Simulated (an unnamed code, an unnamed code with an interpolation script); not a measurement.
# LiTaO3 (R3c): quasiparticle bands by Wannier interpolation

Aim: the G0W0 bands of LiTaO3 (R3c) along the symmetry lines, with the gap off the mesh.

Main program and level: unnamed code; LDA, Wannier functions and G0W0, plane waves, PAW.

## (1) Set-up

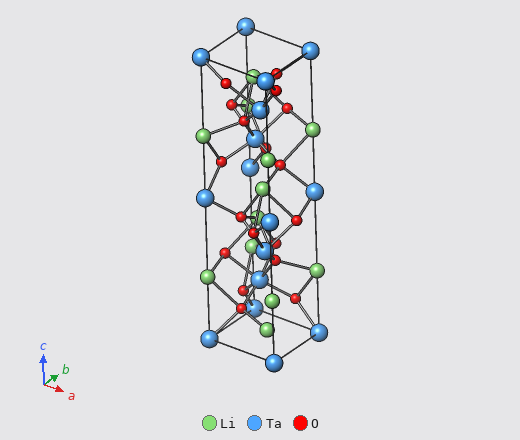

The starting structure, seen slightly off an axis (lithium green, tantalum blue, oxygen red). This picture shows the conventional cell, with its axes. Bonds to atoms that aren't drawn are left out. Some periodic images of atoms are drawn too.

The cell and positions come from the Crystallography Open Database and are kept as given unless a step says otherwise. Spin-orbit coupling is left out unless a step names it.

## (2) LDA bands

Levels along a band path, at the cheap level, show where the edges lie and whether the meshes to come will hold them.

This step: DFT, LDA, plane waves, PAW; PAW set soft_1.

File input.yaml:

```yaml
crystal:
  lattice:
    - [2.577, 1.4878316437, 4.5943333333]
    - [-2.577, 1.4878316437, 4.5943333333]
    - [0.0, -2.9756632874, 4.5943333333]
  atoms:
    - { symbol: Li, position: [0.2808, 0.2808, 0.2808] }
    - { symbol: Li, position: [0.7808, 0.7808, 0.7808] }
    - { symbol: Ta, position: [0.0009, 0.0009, 0.0009] }
    - { symbol: Ta, position: [0.5009, 0.5009, 0.5009] }
    - { symbol: O, position: [0.11927, 0.3637, 0.72643] }
    - { symbol: O, position: [0.72643, 0.11927, 0.3637] }
    - { symbol: O, position: [0.3637, 0.72643, 0.11927] }
    - { symbol: O, position: [0.22643, 0.8637, 0.61927] }
    - { symbol: O, position: [0.8637, 0.61927, 0.22643] }
    - { symbol: O, position: [0.61927, 0.22643, 0.8637] }
kpoints:
  mp_grid: { grid: [4, 4, 4] }
  band_path:
    path:
      - [[0.0, 0.0, 0.0], [-0.5, -0.5, -0.5], [-0.5, -0.23658182, -0.76341818]]
      - [[-0.23658182, 0.23658182, -0.5], [0.0, 0.0, -0.5], [0.0, 0.0, 0.0], [0.0, 0.36829091, -0.36829091]]
      - [[-0.36829091, 0.0, -0.63170909], [-0.5, 0.0, -0.5], [0.0, 0.0, 0.0]]
    npoints: 10
hamiltonian:
  xc: lda
  pseudopotentials: { kind: paw, paw: { folder: soft_1 }, xc_functional: pbe }
scf:
  occupations: { method: fermi_dirac, width: 0.02 }
  n_extra_bands: 56
output:
  eigenvalues: true
  forces: true
  stress: true
  fatbands: true
  write_density: true
  write_potential: true
  elf: true
  volumetric_format: npy
```

Started as:

```sh
dft run input.yaml --threads 3 --pin off --max-ram 92160MiB --backend cuda --events-out ev --progress --plain --runs-dir out --devices 1 --max-vram 13GiB
```

Numbers of over 12 decimals in the logs are rounded to 6 here.

Output:

```text
scf.n_extra_bands = 56 over 34 filled bands (N_el = 68.0): the run solves 90 bands
GPUs: using 1 of 1 available (devices: 1).
Engine: dft, x86_64-unknown-linux-gnu
Pseudopotentials: kind: paw
Pseudopotential: Li, paw, valence charge 3, recommended cutoff 420 eV (normal), soft_1/Li.paw
Pseudopotential: Ta, paw, valence charge 13, recommended cutoff 420 eV (normal), soft_1/Ta.paw
Pseudopotential: O, paw, valence charge 6, recommended cutoff 420 eV (normal), soft_1/O.paw
Functional definition: SPW92
  exchange = slater_x
  correlation = pw_c
device memory: the entry about to start is reckoned to put 5.6 GiB on a device that reports 35.1 GiB free (of which the cap on the GPU budget leaves the run 13.0 GiB)
GPU FFT provider: cuFFT
GPU libraries: cuBLAS 13.8.2, cuFFT 12.4.0, cuSOLVER 12.3.4
Crystal: 10 atoms, lattice volume = 105.692 Å³
Basis set: ecut = 420 eV, 2079 PW (Γ)
Bands: 90, of which v1, the nominal top of the filled ones, is band 34 counted from 1 (33 counted from 0)
Symmetry: 6 space group operations
Space group: R3c (ITA 161), of the structure as read, at distance tolerance 4.7e-5 Å
k-points: 13 of 64 (time reversal used)
Non-local potential: Li, projectors of the file, l = 0: 3, l = 1: 2, l = 2: 1
Non-local potential: Ta, projectors of the file, l = 0: 3, l = 1: 2, l = 2: 2, l = 3: 1
Non-local potential: O, projectors of the file, l = 0: 2, l = 1: 2, l = 2: 1
PAW form: soft (Blöchl's): semilocal exchange-correlation on the pseudo side does not see the compensation charge
PAW frozen core: Ta, regenerated for the run's functional, and the local potential with it (the file was generated under x = pbe(κ = 0.804, μ = 0.219515), c = pbe(β = 0.066725))
PAW frozen core: O, regenerated for the run's functional, and the local potential with it (the file was generated under x = pbe(κ = 0.804, μ = 0.219515), c = pbe(β = 0.066725))
PAW one-centre angular grid: Li, 110 points (default); XC on 64 Gauss nodes
PAW one-centre angular grid: Ta, 590 points (default); XC on 64 Gauss nodes
PAW one-centre angular grid: O, 110 points (default); XC on 64 Gauss nodes
Initial density: superposition of atomic densities (chi_scale 0.1, normalization cell, long waves kept (reshape's long-wave potential 0.00 eV rms))
Initial wavefunctions: pseudopotential atomic-orbital guess
GPU buffer pool allocated for 64000 grid points (all kernels)
GPU transforms: local potential and band sums: pruned to the plane-wave sphere, on 40×40×40
Functional: x = slater, c = lda
SCF iter   1: F=—  HF=-23114.964272 eV  |F-HF|=—  |Δ(HF+E_count)|=         —  Δρ=6.07e-2  dr2=2.95e0  ethr=3.10e-3  ⟨swp⟩=6.2  Hψ=5193  notcnv=0  defer=281
preconditioner: auto → Resta (q_TF=auto, 2.535 Å⁻¹)  ε∞=1.9  [insulator: Δε(μ)=4.090 eV  Ē_g=25.702 eV  σ=0.020 eV  W_gap=1.00  n_scr=26 (ndim 8)  ℏωp=25.0 eV  f_vac=0.000  D(μ)=0.00/eV (n_scr^D=0)  ε∞_Penn≈1.9]
SCF iter   2: F=—  HF=-23114.511455 eV  |F-HF|=—  |Δ(HF+E_count)|=   4.53e-1  Δρ=3.18e-2  dr2=8.68e-1  ethr=3.10e-3  ⟨swp⟩=2.0  Hψ=1430  notcnv=0  defer=608
SCF iter   3: F=—  HF=-23114.360189 eV  |F-HF|=—  |Δ(HF+E_count)|=   1.51e-1  Δρ=2.66e-3  dr2=7.27e-3  ethr=1.28e-3  ⟨swp⟩=2.1  Hψ=895  notcnv=0  defer=649
SCF iter   4: F=—  HF=-23114.360221 eV  |F-HF|=—  |Δ(HF+E_count)|=   3.19e-5  Δρ=2.87e-4  dr2=7.22e-5  ethr=1.07e-5  ⟨swp⟩=2.0  Hψ=1042  notcnv=0  defer=649
SCF iter   5: F=—  HF=-23114.359929 eV  |F-HF|=—  |Δ(HF+E_count)|=   2.92e-4  Δρ=6.56e-5  dr2=5.09e-6  ethr=1.06e-7  ⟨swp⟩=2.5  Hψ=919  notcnv=0  defer=649
SCF iter   6: F=—  HF=-23114.359930 eV  |F-HF|=—  |Δ(HF+E_count)|=   1.95e-7  Δρ=1.49e-5  dr2=2.48e-7  ethr=7.49e-9  ⟨swp⟩=2.0  Hψ=931  notcnv=0  defer=649
SCF iter   7: F=-23114.359930 eV  HF=-23114.359930 eV  |F-HF|=3.35e-10  |Δ(HF+E_count)|=   4.04e-8  Δρ=2.30e-6  dr2=3.47e-9  ethr=1.47e-10  ⟨swp⟩=18.5  Hψ=11048  notcnv=0
SCF 1 converged in 7 iterations: F = -23114.359930 eV  dr2 = 3.47e-9
[...]
device memory: the entry about to start is reckoned to put 4.1 GiB on a device that reports 35.9 GiB free (of which the cap on the GPU budget leaves the run 13.0 GiB)
NSCF: frozen V_eff on 73 k-points
SCF converged after 7 iterations
Free energy (F): -23114.359930 eV
Harris-Foulkes:  -23114.359930 eV  (|F-HF|=3.35e-10)
Internal energy: -23114.359930 eV  (E = F + TS)
E sigma→0 (E₀):  -23114.359930 eV
Fermi energy:    9.125728 eV
--- Per-component energies (eV) ---
  E_band       = -612.211676
  E_kinetic    = 1813.992076
  E_local      = -4001.129002  (includes V_loc(G=0)·N_el)
  E_nonlocal   = 280.095842
  E_hartree    = 1420.324578
  E_xc         = -1073.981078
  E_vxc        = -1030.273074  (∫ρ·V_xc dr)
  E_paw        = -17070.342314  (= ΣΔE_a)
  E_vpaw       = -515.551838  (= ΣTr[D̂ρ^β])
  E_aug_tail   = 0.005400  (compensation charges beyond the density's cutoff)
  E_ewald      = -4484.424955
  E_core_change = 1.099523  (= ΣΔE_core)
  E_smearing   = -0.000000  (= −TS)
  E_closure    = 0.000000  (closes the sum)
  Σ components = -23114.359930   (vs F -23114.359930, Δ=0.00e0)
--- Forces (eV/Å), atoms counted from 1 ---
  atom   1  Li     0.00000000     0.00000000     0.06040108
  atom   2  Li     0.00000000     0.00000000     0.06040108
  atom   3  Ta    -0.00000000     0.00000000    -0.17707706
  atom   4  Ta    -0.00000000    -0.00000000    -0.17707706
  atom   5  O      0.09067535    -0.00888738     0.03889757
  atom   6  O     -0.03764098     0.08297085     0.03889757
  atom   7  O     -0.05303438    -0.07408347     0.03889757
  atom   8  O      0.05303438    -0.07408347     0.03889757
  atom   9  O     -0.09067535    -0.00888738     0.03889757
  atom  10  O      0.03764098     0.08297085     0.03889757
  max |Σ_I F_I| component: 3.35e-5 eV/Å
--- Stress (GPa, compression-positive) ---
       -6.178218       0.000000      -0.000000
        0.000000      -6.178218      -0.000000
       -0.000000      -0.000000      -5.888166
  P = ⅓ Tr σ = -6.0815 GPa (-60.815 kbar)
--- Band table (eV; the first three rows and the last of 13) ---
  k-point 0: bands = [... 30 lower, 6.7409, 6.8547, 7.2125, 7.2125, 11.0197, 11.0197, 11.3713, 13.1098, ... 52 higher]
  k-point 1: bands = [... 30 lower, 6.8174, 6.8751, 7.0430, 7.1557, 11.2985, 11.3351, 11.7514, 13.0047, ... 52 higher]
  k-point 2: bands = [... 30 lower, 6.8782, 6.8782, 6.9873, 6.9873, 11.8185, 11.8185, 12.4909, 12.4909, ... 52 higher]
  k-point 12: bands = [... 30 lower, 6.9296, 6.9296, 6.9296, 6.9296, 12.3951, 12.3951, 12.6989, 12.6989, ... 52 higher]
```

It took 16 s on 1 × NVIDIA H100 80GB HBM3 (shared by 6 runs) with 3 threads of AMD EPYC 7R13 (Zen 3), shared host; peak memory 0.99 GiB; 33 s of CPU time.

Numbers from this step:

```yaml
pressure: -6.082 GPa
filled_bands: 34
gap: 3.786 eV
valence_top_at: k = (-0.150, -0.150, -0.150)
conduction_bottom_at: Γ
least_direct_gap: 3.807 eV
```

The gap is indirect, with the least direct gap 0.02 eV higher. The pressure of -6 GPa says that this functional would shrink the cell; it is kept.

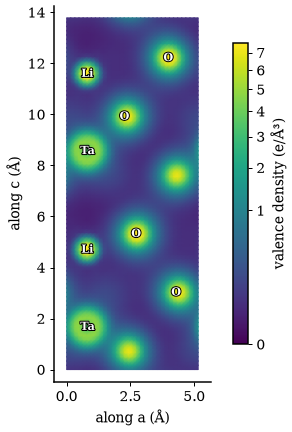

Valence density in the ac plane of the conventional cell at fractional y = 0.000, with atoms of Li and Ta and O within 0.2 Å of it. It is the smooth field of the valence electrons, not physical close to the nuclei. The map starts off the cell's origin, so that atoms lie inside it. The colour scale is stretched toward low values.

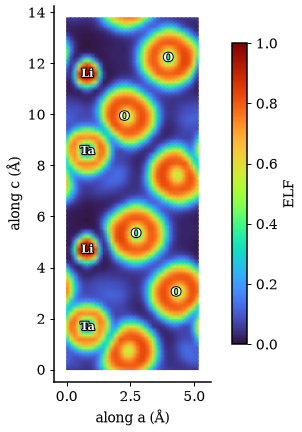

ELF in the ac plane of the conventional cell at fractional y = 0.000, with atoms of Li and Ta and O within 0.2 Å of it. It is the smooth field of the valence electrons, not physical close to the nuclei. The map starts off the cell's origin, so that atoms lie inside it.

## (3) Wannier functions (O:2p Ta:5d) on 8×8×8

Localised functions give a small Hamiltonian that interpolates between mesh points at no cost.

This step: maximally localised Wannier functions, LDA, plane waves, PAW; PAW set soft_1.

input.yaml, the sections that differ from step 2:

```yaml
kpoints:
  mp_grid: { grid: [4, 4, 4] }
scf:
  occupations: { method: fixed }
  n_extra_bands: 56
output:
  wannier:
    kmesh: [8, 8, 8]
    projections: [{ species: O, l: p, shell: 2 }, { species: Ta, l: d, shell: 5 }]
    minimise: true
    write_hr: true
    seedname: w
    conv_tol: 1.0e-06
    max_iter: 20000
    stability_check: false
    disentanglement:
      window: [2.13, 18.88]
      frozen_window: [2.13, 14.02]
      conv_tol: 1.0e-08
# crystal, hamiltonian: as in step 2
```

Output:

```text
[...]
GPUs: using 1 of 1 available (devices: 1).
[...]
GPU FFT provider: cuFFT
GPU libraries: cuBLAS 13.8.2, cuFFT 12.4.0, cuSOLVER 12.3.4
Crystal: 10 atoms, lattice volume = 105.692 Å³
Basis set: ecut = 420 eV, 2079 PW (Γ)
Bands: 90, of which v1, the nominal top of the filled ones, is band 34 counted from 1 (33 counted from 0)
Symmetry: 6 space group operations
[...]
k-points: 13 of 64 (time reversal used)
[...]
GPU buffer pool allocated for 64000 grid points (all kernels)
[...]
SCF iter   1: F=—  HF=-23114.965592 eV  |F-HF|=—  |Δ(HF+E_count)|=         —  Δρ=6.07e-2  dr2=2.95e0  ethr=3.10e-3  ⟨swp⟩=4.0  Hψ=4133  notcnv=0  defer=664
[...]
SCF iter   8: F=-23114.359930 eV  HF=-23114.359930 eV  |F-HF|=1.13e-10  |Δ(HF+E_count)|=   1.96e-8  Δρ=1.56e-6  dr2=2.08e-9  ethr=1.12e-10  ⟨swp⟩=1.0  Hψ=2091  notcnv=0
SCF 1 converged in 8 iterations: F = -23114.359930 eV  dr2 = 2.08e-9
[...]
NSCF: frozen V_eff on 13 k-points
the band table was solved once the SCF had ended and its energy, with any forces and stress, was formed, with the checks that follow a solve (4132 applications of the Hamiltonian). They found nothing against the state; the energy, forces and stress were not computed again (output.eigenvalues in the input reference)
[...]
the Wannier pass solved 67 of the 512 points of its mesh, and has the states at the others by symmetry: states obtained by the crystal's operations at points that were solved too leave a residual of 2.89e-13 eV (read by the count's bands and the next), within 5.56e-6 eV
SCF converged after 8 iterations
Free energy (F): -23114.359930 eV
[...]
Internal energy: -23114.359930 eV  (E = F + TS)
E sigma→0 (E₀):  -23114.359930 eV
Fermi energy:    7.212475 eV
[...]
--- Band table (eV; the first three rows and the last of 13) ---
  k-point 0: bands = [... 30 lower, 6.7409, 6.8547, 7.2125, 7.2125, 11.0197, 11.0197, 11.3713, 13.1098, ... 52 higher]
  k-point 1: bands = [... 30 lower, 6.8174, 6.8751, 7.0430, 7.1557, 11.2985, 11.3351, 11.7514, 13.0047, ... 52 higher]
  k-point 2: bands = [... 30 lower, 6.8782, 6.8782, 6.9873, 6.9873, 11.8185, 11.8185, 12.4909, 12.4909, ... 52 higher]
  k-point 12: bands = [... 30 lower, 6.9296, 6.9296, 6.9296, 6.9296, 12.3951, 12.3951, 12.6989, 12.6989, ... 52 higher]
Wannier search: line search 1 of at most 20000: gauge-dependent spread (as the search counts it) 5.8471861 Å², largest recent change 1.6e0 Å² against conv_tol 1.0e-6 Å², 0 stops escaped
[...]
```

Wall time 7 min (1 × NVIDIA H100 80GB HBM3 (shared by 6 runs) with 3 threads); peak memory 1.6 GiB; 7.5 min of CPU time.

Numbers from this step:

| Quantity | Value |
| --- | --- |
| gauge-invariant spread | 39.31 Å² |
| diagonal spread | 0.1077 Å² |
| off-diagonal spread | 2.792 Å² |
| total spread | 42.21 Å² |
| least projectability | 0.1361 |
| localisation steps | 15847 |
| disentanglement steps | 274 |
| r.m.s. interpolation error | 1.27e-4 eV |
| r.m.s. error near the gap | 1.01e-4 eV |

Near the gap the model misses directly solved bands by 0.1 meV r.m.s. and by 1 meV at most in the window tested. This tests the starting bands, not the corrections carried with them.

Wannier functions, by row:

```
function   x (Å)   y (Å)   z (Å)  spread (Å²)  nearest atom  distance (Å)
       1  -0.628  -1.417   5.524        0.784            O5         0.042
       2  -0.693  -1.442   5.573        0.792            O5         0.065
       3  -0.595  -1.484     5.5        1.461            O5         0.078
       4   1.581   0.225    5.49        1.424            O6         0.084
       5   1.545    0.17   5.538        0.808            O6         0.028
       6   1.594   0.118   5.569        0.795            O6         0.066
       7  -0.915   1.253   5.518        0.806            O7         0.045
       8  -0.985   1.259   5.505        1.427            O7         0.072
       9  -0.903   1.321   5.573        0.791            O7         0.065
      10  -1.662  -0.235   7.816        0.806            O8         0.045
      11  -1.592  -0.229   7.802        1.427            O8         0.072
      12  -1.674  -0.167    7.87        0.791            O8         0.065
      13   0.628   1.559   7.821        0.784            O9         0.042
      14   0.693   1.534    7.87        0.792            O9         0.065
      15   0.595   1.492   7.797        1.461            O9         0.078
      16   0.996  -1.263   7.787        1.424           O10         0.084
      17   1.032  -1.318   7.835        0.808           O10         0.028
      18   0.983   -1.37   7.866        0.795           O10         0.066
      19    0.01   0.011   0.101         1.45           Ta3          0.09
      20  -0.158   0.125  -0.246        3.877           Ta3         0.327
      21   0.143  -0.143  -0.247        3.879           Ta3         0.329
      22  -0.019  -0.005   0.022        1.407           Ta3         0.022
      23   0.022   0.008   0.025        1.405           Ta3         0.026
      24   -0.01   0.011   6.993         1.45           Ta4          0.09
      25   0.158   0.125   6.646        3.877           Ta4         0.327
      26  -0.143  -0.143   6.645        3.879           Ta4         0.329
      27   0.019  -0.005   6.914        1.407           Ta4         0.022
      28  -0.022   0.008   6.916        1.405           Ta4         0.026
```

Frozen up to 6.79 eV; above it the model need not follow the bands. The electronic bands at the labelled points (eV, zero at the valence-band top):

```
     point  band 31  band 32  band 33  band 34  band 35  band 36  band 37  band 38
         Γ    -0.49    -0.38    -0.02    -0.02     3.79     3.79     4.14     5.88
         T    -0.30    -0.30    -0.30    -0.30     5.16     5.16     5.46     5.46
        H2    -0.69    -0.69    -0.32    -0.32     4.36     4.36     5.21     5.21
jump to H0    -0.69    -0.69    -0.32    -0.32     4.36     4.36     5.21     5.21
         L    -0.36    -0.36    -0.25    -0.25     4.58     4.58     5.26     5.26
         Γ    -0.49    -0.38    -0.02    -0.02     3.79     3.79     4.14     5.88
        S0    -0.84    -0.53    -0.44    -0.15     3.99     4.52     5.19     5.25
jump to S2    -0.84    -0.53    -0.44    -0.15     3.99     4.52     5.19     5.25
         F    -0.87    -0.59    -0.44    -0.27     3.85     4.50     5.11     5.18
         Γ    -0.49    -0.38    -0.02    -0.02     3.79     3.79     4.14     5.88
```

The same for Kohn-Sham, solved directly:

```
point  band 31  band 32  band 33  band 34  band 35  band 36  band 37  band 38
    Γ    -0.49    -0.38    -0.02    -0.02     3.79     3.79     4.14     5.88
    T    -0.30    -0.30    -0.30    -0.30     5.16     5.16     5.46     5.46
   H2    -0.69    -0.69    -0.32    -0.32     4.36     4.36     5.21     5.21
   H0    -0.69    -0.69    -0.32    -0.32     4.36     4.36     5.21     5.21
    L    -0.36    -0.36    -0.25    -0.25     4.58     4.58     5.26     5.26
    Γ    -0.49    -0.38    -0.02    -0.02     3.79     3.79     4.14     5.88
   S0    -0.84    -0.53    -0.44    -0.15     3.99     4.52     5.19     5.25
   S2    -0.84    -0.53    -0.44    -0.15     3.99     4.52     5.19     5.25
    F    -0.87    -0.59    -0.44    -0.27     3.85     4.50     5.11     5.18
    Γ    -0.49    -0.38    -0.02    -0.02     3.79     3.79     4.14     5.88
```

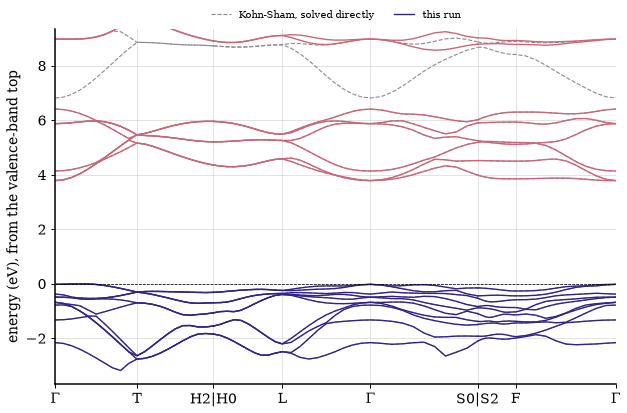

Electronic bands along the path; lines of filled and empty bands in two colours; dashed: Kohn-Sham, solved directly.

(Continued in part 2 of 2.)

[Paths, hosts, dates, memory and timing lines, banners, echoed tables and standing remarks are left out of the program output.]

[Logs are printed without paths, hosts, clocks, repeated set-up lines and the standing remarks that a program may print on its own settings, such as how far it seeks lower states.]

[Runs of the session that timed out or met a known fault of the program may be left out.]

[Hosts, paths, dates, database ids (printed as entryN), source tags and the programs' standing remarks are cut or masked in the printed files.]
